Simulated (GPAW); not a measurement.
# The L₃ edge of Ag: what the core hole does

Ag, cubic, space group Im3̄m (No. 229), a = 3.311 Å. The nearest neighbours of the Ag atom in question are 14 Ag at 2.87 to 3.31 Å. GPAW gave the spectrum, with LDA and dipole transitions into the empty bands. The lines are broadened by a Gaussian of 2.4 eV full width that widens to 3.5 eV at 25 eV.

Both curves are for the same site and scaled to the same mean over the first 20 eV, so a change of the whole doesn't show. Each counts energy from its own Fermi level.

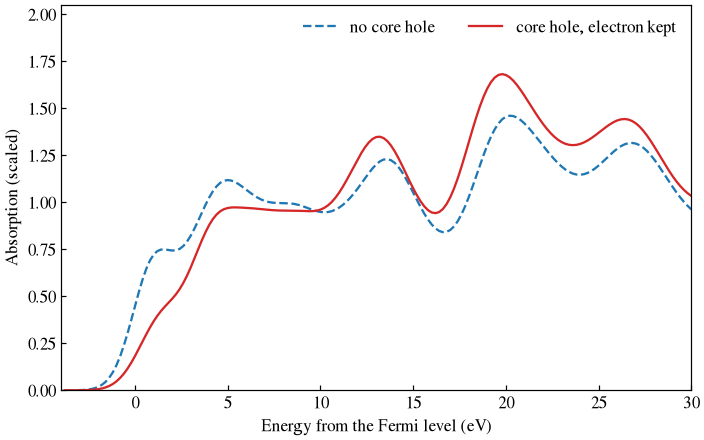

With the hole, the first 6 eV of the scaled curve hold 24 % less weight than without it. Point by point the curves differ by up to 21 % of the greatest height. In a metal the hole can pull levels below the Fermi level, where they fill and no longer absorb. Only the L₃ part is shown: the L₂ edge isn't added. Only 5.7 Å part a hole from its images, so a larger cell could change the shape somewhat. This is not the usual form of Ag, which has the space group Fm3̄m.

Values given without a source come from calculations.

Run times and hardware (GPAW, LDA, Ag, cutoff 430 eV), all on 4 MPI ranks of Intel Xeon Platinum 8488C (Sapphire Rapids), shared host:

| run | atoms | k-mesh | spectrum's k-mesh | empty bands | core hole | wall time |
| --- | --- | --- | --- | --- | --- | --- |
| SCF | 1 | 10×10×10 | – | – | – | 5.8 s |
| core-level spectrum | 1 | 14×14×14 | 11×11×11 | 14 | – | 7.1 s |
| core-level spectrum | 8 | 5×5×5 | 6×6×6 | 89 | XCH | 43 s |
